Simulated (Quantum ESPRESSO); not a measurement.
## BeSe: deformation potentials from strained cells

Aim: how do the band edges of BeSe move and split under small strains? The cell was relaxed beforehand at this level; its volume lies 0.9 % over that of the starting entry.

Program: Quantum ESPRESSO 7.5. Level of theory: DFT LDA, scalar-relativistic, plane waves, GBRV ultrasoft pseudopotentials. Results are calculated unless marked as measured.

The database entry behind the starting cell differs from later determinations by our own check (about 1.3 % short), so it need not match the best structure at ambient conditions.

## 1. The starting structure

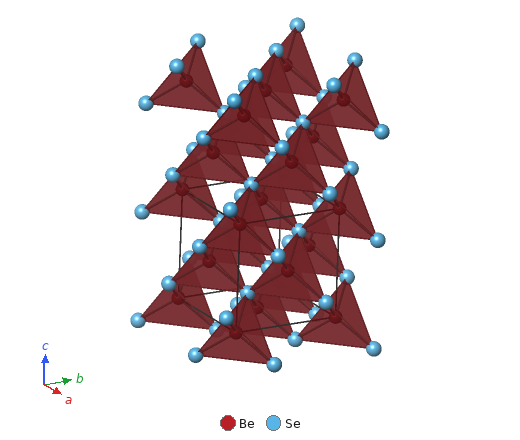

The cell as given, slightly off an axis (beryllium red, selenium blue). 1×1×2 cells are drawn. This picture shows the conventional cell, with its axes. Some periodic images of atoms are drawn too.

## 2. Ground state

The self-consistent density of the unstrained cell, on which its band runs build.

scf.in

```
&control
   calculation = 'scf'
   prefix = 'x'
   outdir = './tmp'
   pseudo_dir = './pseudo'
   tprnfor = .true.
   tstress = .true.
/
&system
   ibrav = 0
   nat = 2
   ntyp = 2
   ecutwfc = 45.0
   ecutrho = 270.0
   occupations = 'fixed'
   nbnd = 7
/
&electrons
   conv_thr = 1.0d-12
   mixing_beta = 0.7
   electron_maxstep = 100
/
ATOMIC_SPECIES
 Be      9.0122  Be.upf
 Se     78.9710  Se.upf
CELL_PARAMETERS angstrom
     0.000000000    2.542290231    2.542290231
     2.542290231    0.000000000    2.542290231
     2.542290231    2.542290231    0.000000000
ATOMIC_POSITIONS crystal
 Be     0.000000000   0.000000000   0.000000000
 Se     0.250000000   0.250000000   0.250000000
K_POINTS automatic
 8 8 8 0 0 0
```

The run is started by

```bash
OMP_NUM_THREADS=1 mpirun -n 4 pw.x -nk 4 -in scf.in > scf.out
```

The program printed:

```text
Program PWSCF v.7.5

     This program is part of the open-source Quantum ESPRESSO suite
     for quantum simulation of materials; please cite
         "P. Giannozzi et al., J. Phys.:Condens. Matter 21 395502 (2009);
         "P. Giannozzi et al., J. Phys.:Condens. Matter 29 465901 (2017);
         "P. Giannozzi et al., J. Chem. Phys. 152 154105 (2020);
     in publications or presentations arising from this work. More details at

     Message from routine setup:
[...]
Total force =     0.000000     Total SCF correction =     0.000000

     Computing stress (Cartesian axis) and pressure

          total   stress  (Ry/bohr**3)                   (kbar)     P=        0.04
   0.00000025   0.00000000   0.00000000            0.04        0.00        0.00
   0.00000000   0.00000025   0.00000000            0.00        0.04        0.00
   0.00000000   0.00000000   0.00000025            0.00        0.00        0.04

     Writing all to output data dir ./tmp/x.save/ :
     XML data file, charge density, pseudopotentials, collected wavefunctions

   JOB DONE.
[key lines of the parts left out:]
!    total energy              =     -71.30279524 Ry
convergence has been achieved in   8 iterations
```

The job ended after 2.5 s (4 MPI ranks of Arm Neoverse V2, shared host; peak memory 0.08 GiB).

This step gave:

```yaml
free_energy: -970.1240 eV
energy_per_atom: -485.0620 eV
volume_per_atom: 16.43 Å³
pressure: 0.004 GPa
gap_on_the_ground_state_mesh: 2.392 eV
```

At this level the gap is 2.39 eV on the k-mesh of the self-consistent run, which can miss the band edges.

## 3. Curvature at the band edges

Central differences along 13 directions give the curvature at each extremum. Two step lengths are used, which the caption names.

bands.in

```
&control
  verbosity = 'high'
   calculation = 'bands'
   prefix = 'x'
   outdir = './tmp'
   pseudo_dir = './pseudo'
/
&system
  nbnd = 13
   ibrav = 0
   nat = 2
   ntyp = 2
   ecutwfc = 45.0
   ecutrho = 270.0
   occupations = 'fixed'
/
&electrons
  diago_full_acc = .true.
  diago_thr_init = 1.0d-9
   conv_thr = 1.0d-12
   mixing_beta = 0.7
   electron_maxstep = 100
/
ATOMIC_SPECIES
 Be      9.0122  Be.upf
 Se     78.9710  Se.upf
CELL_PARAMETERS angstrom
     0.000000000    2.542290231    2.542290231
     2.542290231    0.000000000    2.542290231
     2.542290231    2.542290231    0.000000000
ATOMIC_POSITIONS crystal
 Be     0.000000000   0.000000000   0.000000000
 Se     0.250000000   0.250000000   0.250000000
K_POINTS crystal
 106
   0.000000000 -0.500000000 -0.500000000 1
   0.000000000 -0.483815278 -0.483815278 1
   0.016184722 -0.500000000 -0.483815278 1
   0.016184722 -0.483815278 -0.500000000 1
   0.011444327 -0.488555673 -0.477111346 1
  -0.011444327 -0.488555673 -0.500000000 1
   0.011444327 -0.477111346 -0.488555673 1
  -0.011444327 -0.500000000 -0.488555673 1
      [... 98 more points cut here ...]
```

The run is started by

```bash
OMP_NUM_THREADS=1 mpirun -n 4 pw.x -nk 4 -in bands.in > bands.out
```

The program printed:

```text
[banner, memory and clock lines left out]
Program PWSCF v.7.5

     Atomic positions and unit cell read from directory:
     ./tmp/x.save/

     Message from routine setup:
     using ibrav=0 with symmetry is DISCOURAGED, use correct ibrav instead

     G-vector sticks info

     bravais-lattice index     =            0
     lattice parameter (alat)  =       6.7942  a.u.
     unit-cell volume          =     221.7696 (a.u.)^3
     number of atoms/cell      =            2
     number of atomic types    =            2
     number of electrons       =        10.00
[...]
k =-0.7071 0.0229-0.0000 (  1126 PWs)   bands (ev):

   -92.2813  -6.5683   0.3538   2.7899   2.7910   8.0117   9.7550  17.4294
    17.4419  20.4248  20.4294  22.0964  22.2116

          k =-0.7071 0.0000 0.0229 (  1126 PWs)   bands (ev):

   -92.2813  -6.5683   0.3538   2.7899   2.7910   8.0117   9.7550  17.4294
    17.4419  20.4248  20.4294  22.0964  22.2116

     [... levels at further points cut ...]
          k = 0.0099-0.0099-0.0099 (  1139 PWs)   bands (ev):

   -92.2814  -8.4703   5.5731   5.5932   5.5932  10.0286  10.5436  10.5436
    10.5531  17.6585  18.2882  18.2882  20.1251

     XML data file, pseudopotentials, collected wavefunctions
```

Elapsed: 7.8 s, on 4 MPI ranks; peak memory 0.09 GiB.

Numbers from this step:

* gap: 2.392 eV
* least direct gap at the extrema: 4.423 eV

Principal masses from central differences at 0.008 and 0.03 1/Å; none where several bands meet, where no mass tensor could be fitted or where the gap at the point is too small for a parabola; 0.04 and 0.08 1/Å away from Γ, extrapolated to zero step, since the plane-wave count jumps with k. Band extrema:

```tsv
band	point	k1	k2	k3	valleys in the zone	degeneracy	E - E_VBM (eV)	direct gap there (eV)	m1 (m_e)	m2 (m_e)	m3 (m_e)	DOS mass of one valley (m_e)	conductivity mass (m_e)	non-parabolicity (1/eV)
conduction	X	0	-0.5	-0.5	3	1	2.392	5.188	0.257	0.257	0.832	0.38	0.334	-
valence	Γ	0	0	0	1	3	0	4.423	-	-	-	-	-	-
```

The refined gap is 2.392 eV, within a few meV of the value on the ground-state mesh. The valence top is threefold here, which spin–orbit coupling would split.

## 4. Ground state of the strained cell: uniform, +1 %

Uniform scaling of the cell gives the volume potentials and the stiffness against it.

The cell differs from the one that the last finished run ended in (a 3.595 → 3.631 Å, b 3.595 → 3.631 Å, c 3.595 → 3.631 Å).

scf.in: that of step 2 with these lines changed.

```diff
@@ -18,3 +18,3 @@
 &electrons
-   conv_thr = 1.0d-12
+   conv_thr = 1.0d-10
    mixing_beta = 0.7
@@ -26,5 +26,5 @@
 CELL_PARAMETERS angstrom
-     0.000000000    2.542290231    2.542290231
-     2.542290231    0.000000000    2.542290231
-     2.542290231    2.542290231    0.000000000
+     0.000000000    2.567713133    2.567713133
+     2.567713133    0.000000000    2.567713133
+     2.567713133    2.567713133    0.000000000
 ATOMIC_POSITIONS crystal
@@ -33,2 +33,2 @@
 K_POINTS automatic
- 8 8 8 0 0 0
+ 6 6 6 0 0 0
```

The run is started by

```bash
OMP_NUM_THREADS=1 mpirun -n 4 pw.x -nk 4 -in scf.in > scf.out
```

The program printed:

```text
[banner, memory and clock lines left out]
Program PWSCF v.7.5

     Message from routine setup:
     using ibrav=0 with symmetry is DISCOURAGED, use correct ibrav instead

     G-vector sticks info

     bravais-lattice index     =            0
     lattice parameter (alat)  =       6.8622  a.u.
     unit-cell volume          =     228.4894 (a.u.)^3
     number of atoms/cell      =            2
     number of atomic types    =            2
     number of electrons       =        10.00
[...]
atom    2 type  2   force =     0.00000000    0.00000000    0.00000000

     Total force =     0.000000     Total SCF correction =     0.000000

     Computing stress (Cartesian axis) and pressure

          total   stress  (Ry/bohr**3)                   (kbar)     P=      -23.26
  -0.00015815   0.00000000  -0.00000000          -23.26        0.00       -0.00
   0.00000000  -0.00015815   0.00000000            0.00      -23.26        0.00
   0.00000000  -0.00000000  -0.00015815            0.00       -0.00      -23.26

     XML data file, charge density, pseudopotentials, collected wavefunctions
[key lines of the parts left out:]
!    total energy              =     -71.30194824 Ry
convergence has been achieved in   7 iterations
```

It took 1.8 s on 4 MPI ranks; peak memory 0.25 GiB; 6.9 s of CPU time.

A gap read on the k-mesh alone can miss the band edges.

## 5. Strained cell: uniform, +1 %

The levels at the band extrema in this cell.

bands.in

```
&control
  verbosity = 'high'
   calculation = 'bands'
   prefix = 'x'
   outdir = './tmp'
   pseudo_dir = './pseudo'
/
&system
  nbnd = 13
   ibrav = 0
   nat = 2
   ntyp = 2
   ecutwfc = 45.0
   ecutrho = 270.0
   occupations = 'fixed'
/
&electrons
  diago_full_acc = .true.
  diago_thr_init = 1.0d-9
   conv_thr = 1.0d-10
   mixing_beta = 0.7
   electron_maxstep = 100
/
ATOMIC_SPECIES
 Be      9.0122  Be.upf
 Se     78.9710  Se.upf
CELL_PARAMETERS angstrom
     0.000000000    2.567713133    2.567713133
     2.567713133    0.000000000    2.567713133
     2.567713133    2.567713133    0.000000000
ATOMIC_POSITIONS crystal
 Be     0.000000000   0.000000000   0.000000000
 Se     0.250000000   0.250000000   0.250000000
K_POINTS crystal
 4
   0.000000000  0.500000000  0.500000000 1
   0.500000000  0.000000000  0.500000000 1
   0.500000000  0.500000000  0.000000000 1
   0.000000000  0.000000000  0.000000000 1
```

The run is started by

```bash
OMP_NUM_THREADS=1 mpirun -n 4 pw.x -nk 4 -in bands.in > bands.out
```

The program printed:

```text
[banner, memory and clock lines left out]
Program PWSCF v.7.5

     Atomic positions and unit cell read from directory:
     ./tmp/x.save/

     Message from routine setup:
     using ibrav=0 with symmetry is DISCOURAGED, use correct ibrav instead

     G-vector sticks info

     bravais-lattice index     =            0
     lattice parameter (alat)  =       6.8622  a.u.
     unit-cell volume          =     228.4894 (a.u.)^3
     number of atoms/cell      =            2
     number of atomic types    =            2
     number of electrons       =        10.00
[...]
16.8657  19.7394  19.8482  21.6350  21.6350

          k = 0.0000 0.7071 0.0000 (  1162 PWs)   bands (ev):

   -92.7041  -6.8234   0.1586   2.5607   2.5607   7.7024   9.4021  16.8657
    16.8657  19.7394  19.8482  21.6350  21.6350

          k = 0.0000 0.0000 0.7071 (  1162 PWs)   bands (ev):

   -92.7041  -6.8234   0.1586   2.5607   2.5607   7.7024   9.4021  16.8657
    16.8657  19.7394  19.8482  21.6350  21.6350

          k = 0.0000 0.0000 0.0000 (  1211 PWs)   bands (ev):

   -92.7042  -8.6235   5.2486   5.2486   5.2486   9.4494  10.1941  10.1941
    10.1941  17.1375  17.8754  17.8754  19.6723

     XML data file, pseudopotentials, collected wavefunctions
```

Elapsed: 1.1 s, on 4 MPI ranks; peak memory 0.25 GiB.

From the highest filled level of the list; bands 1 to 5 are filled. Levels at the listed points:

```tsv
k1	k2	k3	band 3 (eV)	band 4 (eV)	band 5 (eV)	band 6 (eV)	band 7 (eV)	band 8 (eV)
0	0.5	0.5	-5.09	-2.688	-2.688	2.454	4.154	11.62
0.5	0	0.5	-5.09	-2.688	-2.688	2.454	4.154	11.62
0.5	0.5	0	-5.09	-2.688	-2.688	2.454	4.154	11.62
0	0	0	0	0	0	4.201	4.946	4.946
```

## 6. Ground state of the strained cell: uniform, -1 %

The opposite sign, so that central differences cancel the even orders.

The cell differs from the one that the last finished run ended in (a 3.631 → 3.559 Å, b 3.631 → 3.559 Å, c 3.631 → 3.559 Å).

scf.in: that of step 4 with these lines changed.

```diff
@@ -26,5 +26,5 @@
 CELL_PARAMETERS angstrom
-     0.000000000    2.567713133    2.567713133
-     2.567713133    0.000000000    2.567713133
-     2.567713133    2.567713133    0.000000000
+     0.000000000    2.516867329    2.516867329
+     2.516867329    0.000000000    2.516867329
+     2.516867329    2.516867329    0.000000000
 ATOMIC_POSITIONS crystal
```

The run is started by

```bash
OMP_NUM_THREADS=1 mpirun -n 4 pw.x -nk 4 -in scf.in > scf.out
```

The program printed:

```text
[banner, memory and clock lines left out]
Program PWSCF v.7.5

     Message from routine setup:
     using ibrav=0 with symmetry is DISCOURAGED, use correct ibrav instead

     G-vector sticks info

     bravais-lattice index     =            0
     lattice parameter (alat)  =       6.7263  a.u.
     unit-cell volume          =     215.1828 (a.u.)^3
     number of atoms/cell      =            2
     number of atomic types    =            2
     number of electrons       =        10.00
[...]
atom    2 type  2   force =     0.00000000    0.00000000   -0.00000000

     Total force =     0.000000     Total SCF correction =     0.000000

     Computing stress (Cartesian axis) and pressure

          total   stress  (Ry/bohr**3)                   (kbar)     P=       27.38
   0.00018613   0.00000000   0.00000000           27.38        0.00        0.00
  -0.00000000   0.00018613   0.00000000           -0.00       27.38        0.00
   0.00000000   0.00000000   0.00018613            0.00        0.00       27.38

     XML data file, charge density, pseudopotentials, collected wavefunctions
[key lines of the parts left out:]
!    total energy              =     -71.30183690 Ry
convergence has been achieved in   8 iterations
```

It took 1.8 s on 4 MPI ranks; peak memory 0.25 GiB; 7 s of CPU time.

The run ends at a pressure of 2.74 GPa.

## 7. Strained cell: uniform, -1 %

bands.in: that of step 5 with these lines changed.

```diff
@@ -27,5 +27,5 @@
 CELL_PARAMETERS angstrom
-     0.000000000    2.567713133    2.567713133
-     2.567713133    0.000000000    2.567713133
-     2.567713133    2.567713133    0.000000000
+     0.000000000    2.516867329    2.516867329
+     2.516867329    0.000000000    2.516867329
+     2.516867329    2.516867329    0.000000000
 ATOMIC_POSITIONS crystal
```

The run is started by

```bash
OMP_NUM_THREADS=1 mpirun -n 4 pw.x -nk 4 -in bands.in > bands.out
```

The program printed:

```text
[banner, memory and clock lines left out]
Program PWSCF v.7.5

     Atomic positions and unit cell read from directory:
     ./tmp/x.save/

     Message from routine setup:
     using ibrav=0 with symmetry is DISCOURAGED, use correct ibrav instead

     G-vector sticks info

     bravais-lattice index     =            0
     lattice parameter (alat)  =       6.7263  a.u.
     unit-cell volume          =     215.1828 (a.u.)^3
     number of atoms/cell      =            2
     number of atomic types    =            2
     number of electrons       =        10.00
[...]
18.0772  21.1285  21.2409  22.7558  22.7558

          k = 0.0000 0.7071 0.0000 (  1106 PWs)   bands (ev):

   -91.8493  -6.2987   0.5515   3.0526   3.0526   8.2847  10.0808  18.0772
    18.0772  21.1285  21.2409  22.7558  22.7558

          k = 0.0000 0.0000 0.7071 (  1106 PWs)   bands (ev):

   -91.8493  -6.2987   0.5515   3.0526   3.0526   8.2847  10.0808  18.0772
    18.0772  21.1285  21.2409  22.7558  22.7558

          k = 0.0000 0.0000 0.0000 (  1067 PWs)   bands (ev):

   -91.8493  -8.3120   5.9639   5.9639   5.9639  10.6154  10.8953  10.8953
    10.8953  18.1921  18.7775  18.7775  20.6064

     XML data file, pseudopotentials, collected wavefunctions
```

The job ended after 1.1 s (4 MPI ranks; peak memory 0.25 GiB; 4.1 s of CPU time).

From the highest filled level of the list; bands 1 to 5 are filled. Levels at the listed points:

```tsv
k1	k2	k3	band 3 (eV)	band 4 (eV)	band 5 (eV)	band 6 (eV)	band 7 (eV)	band 8 (eV)
0	0.5	0.5	-5.412	-2.911	-2.911	2.321	4.117	12.11
0.5	0	0.5	-5.412	-2.911	-2.911	2.321	4.117	12.11
0.5	0.5	0	-5.412	-2.911	-2.911	2.321	4.117	12.11
0	0	0	0	0	0	4.652	4.931	4.931
```

## 8. Ground state of the strained cell: along z, +1 %

A stretch along z lowers the symmetry: it can split degenerate edges and shift valleys on the z axis against those on x and y.

The cell differs from the one that the last finished run ended in (a 3.559 → 3.613 Å, b 3.559 → 3.613 Å, c 3.559 → 3.595 Å, γ 60.0 → 59.7°).

scf.in: that of step 6 with these lines changed.

```diff
@@ -26,5 +26,5 @@
 CELL_PARAMETERS angstrom
-     0.000000000    2.516867329    2.516867329
-     2.516867329    0.000000000    2.516867329
-     2.516867329    2.516867329    0.000000000
+     0.000000000    2.542290231    2.567713133
+     2.542290231    0.000000000    2.567713133
+     2.542290231    2.542290231    0.000000000
 ATOMIC_POSITIONS crystal
```

The run is started by

```bash
OMP_NUM_THREADS=1 mpirun -n 4 pw.x -nk 4 -in scf.in > scf.out
```

The program printed:

```text
[banner, memory and clock lines left out]
Program PWSCF v.7.5

     Message from routine setup:
     using ibrav=0 with symmetry is DISCOURAGED, use correct ibrav instead

     G-vector sticks info

     bravais-lattice index     =            0
     lattice parameter (alat)  =       6.8283  a.u.
     unit-cell volume          =     223.9873 (a.u.)^3
     number of atoms/cell      =            2
     number of atomic types    =            2
     number of electrons       =        10.00
[...]
atom    2 type  2   force =     0.00000000    0.00000000    0.00000000

     Total force =     0.000000     Total SCF correction =     0.000000

     Computing stress (Cartesian axis) and pressure

          total   stress  (Ry/bohr**3)                   (kbar)     P=       -7.76
  -0.00003413  -0.00000000  -0.00000000           -5.02       -0.00       -0.00
  -0.00000000  -0.00003413   0.00000000           -0.00       -5.02        0.00
   0.00000000  -0.00000000  -0.00008995            0.00       -0.00      -13.23

     XML data file, charge density, pseudopotentials, collected wavefunctions
[key lines of the parts left out:]
!    total energy              =     -71.30237398 Ry
convergence has been achieved in   7 iterations
```

The job ended after 2.4 s (4 MPI ranks; peak memory 0.25 GiB).

The run ends at a pressure of -0.78 GPa.

## 9. Strained cell: along z, +1 %

bands.in: that of step 7 with these lines changed.

```diff
@@ -27,5 +27,5 @@
 CELL_PARAMETERS angstrom
-     0.000000000    2.516867329    2.516867329
-     2.516867329    0.000000000    2.516867329
-     2.516867329    2.516867329    0.000000000
+     0.000000000    2.542290231    2.567713133
+     2.542290231    0.000000000    2.567713133
+     2.542290231    2.542290231    0.000000000
 ATOMIC_POSITIONS crystal
```

The run is started by

```bash
OMP_NUM_THREADS=1 mpirun -n 4 pw.x -nk 4 -in bands.in > bands.out
```

The program printed:

```text
[banner, memory and clock lines left out]
Program PWSCF v.7.5

     Atomic positions and unit cell read from directory:
     ./tmp/x.save/

     Message from routine setup:
     using ibrav=0 with symmetry is DISCOURAGED, use correct ibrav instead

     G-vector sticks info

     bravais-lattice index     =            0
     lattice parameter (alat)  =       6.8283  a.u.
     unit-cell volume          =     223.9873 (a.u.)^3
     number of atoms/cell      =            2
     number of atomic types    =            2
     number of electrons       =        10.00
[...]
17.2631  20.2566  20.2703  21.9852  22.0029

          k = 0.0000 0.7107 0.0000 (  1150 PWs)   bands (ev):

   -92.4238  -6.6386   0.3083   2.6874   2.7034   7.8691   9.5927  17.2575
    17.2631  20.2566  20.2703  21.9852  22.0029

          k = 0.0000 0.0000 0.7036 (  1138 PWs)   bands (ev):

   -92.4237  -6.6794   0.2429   2.7726   2.7726   7.9401   9.6883  17.2524
    17.2524  20.1601  20.2343  22.0225  22.0225

          k = 0.0000 0.0000 0.0000 (  1139 PWs)   bands (ev):

   -92.4238  -8.5213   5.4434   5.4997   5.4997   9.8281  10.4172  10.4172
    10.4372  17.4826  18.0471  18.2888  19.7883

     XML data file, pseudopotentials, collected wavefunctions
```

Wall time 1.1 s (4 MPI ranks); peak memory 0.25 GiB; 4.1 s of CPU time.

From the highest filled level of the list; bands 1 to 5 are filled. Levels at the listed points:

```tsv
k1	k2	k3	band 3 (eV)	band 4 (eV)	band 5 (eV)	band 6 (eV)	band 7 (eV)	band 8 (eV)
0	0.5	0.5	-5.191	-2.812	-2.796	2.369	4.093	11.76
0.5	0	0.5	-5.191	-2.812	-2.796	2.369	4.093	11.76
0.5	0.5	0	-5.257	-2.727	-2.727	2.44	4.189	11.75
0	0	0	-0.0562	0	0	4.328	4.918	4.918
```

(Continued in part 2 of 2.)

[Launcher and loader lines and one remark on files are left out of these logs.]

[Logs are printed without paths, hosts, clocks, repeated set-up lines and the standing remarks that a program may print on its own settings, such as how far it seeks lower states.]

[Hosts, paths, dates, database ids (printed as entryN), source tags and the programs' standing remarks are cut or masked in the printed files.]
